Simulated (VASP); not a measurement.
# Neighbours in Bi, shell by shell

Bismuth (Bi) (space group R3̄m, No. 166), with a = 4.571 Å and c = 11.780 Å. This is the relaxed structure, by rev-vdW-DF2 in VASP.

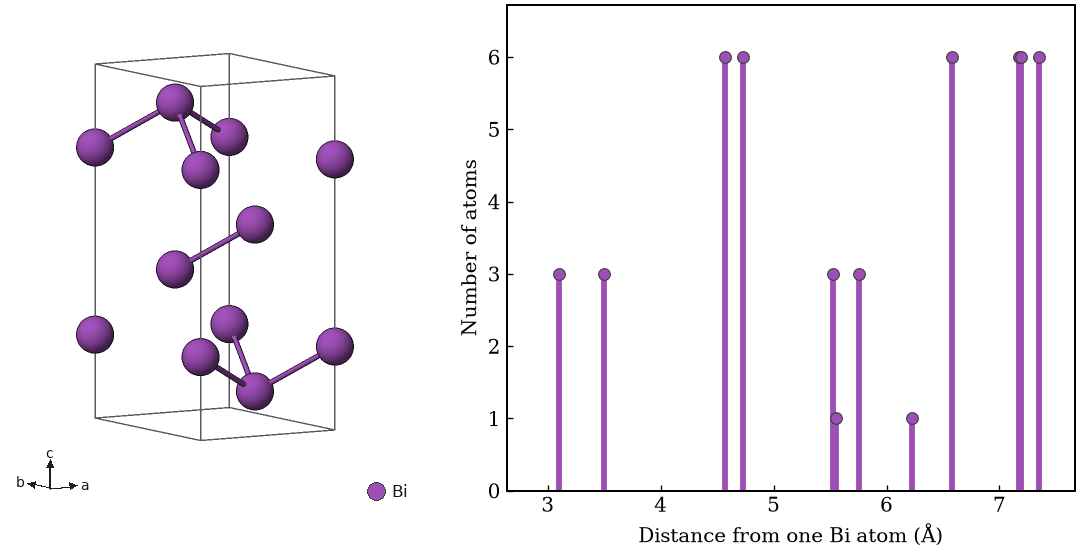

Counting outward from one Bi, the atoms come in shells: 3 Bi at 3.10 Å, 3 Bi at 3.50 Å, 6 Bi at 4.57 Å and 6 Bi at 4.73 Å. These are the distances at which a pair distribution function of the crystal peaks.

```
distance (Å)  element  atoms
       3.099       Bi      3
       3.502       Bi      3
       4.571       Bi      6
       4.731       Bi      6
       5.523       Bi      3
       5.552       Bi      1
       5.758       Bi      3
       6.228       Bi      1
       6.579       Bi      6
       7.169       Bi      6
       7.192       Bi      6
       7.352       Bi      6
```

Cost of the run (VASP, cell relaxation, rev-vdW-DF2, Bi, 2 atoms, k-mesh 7×7×7, cutoff 520 eV): 13 min of wall time on 2 MPI ranks of AMD EPYC 7R43 (Zen 3), shared host.
